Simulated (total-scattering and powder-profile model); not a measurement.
# BaCr₂As₂: G(r) from the crystal structure

BaCr₂As₂ in the tetragonal space group I4/mmm; a = 4.130 Å and c = 12.993 Å (computed by DFT). The reduced pair distribution function G(r) below was computed from this structure for X-rays, with data up to Q = 25 Å⁻¹.

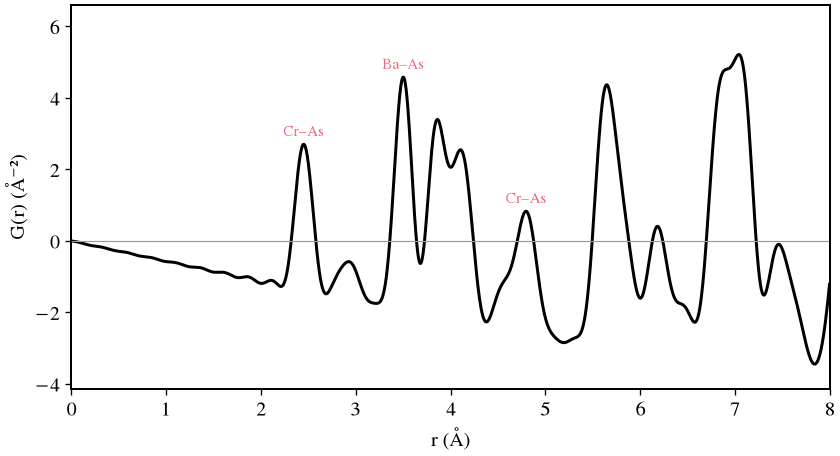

The first peak, at 2.45 Å, comes from Cr–As pairs: in the structure Cr has four As neighbours at 2.45 Å. Next come Cr–Cr pairs at 2.92 Å. With X-rays a pair counts by the product of its electrons: Ba–Ba weighs 5.4 times as much as Cr–Cr. Below the first distance there are no pairs, so G(r) falls along −4πρ₀r, here with ρ₀ = 0.045 atoms/Å³; the ripples on that line and between the peaks come from the cut at Q = 25 Å⁻¹.

```
 pair  distance (Å)  neighbours per first atom
Cr–As          2.45                          4
Cr–Cr          2.92                          4
Ba–As          3.50                          8
Ba–Cr          3.85                          8
As–As  3.85 to 3.94                          5
As–As          4.13                          4
Ba–Ba          4.13                          4
```
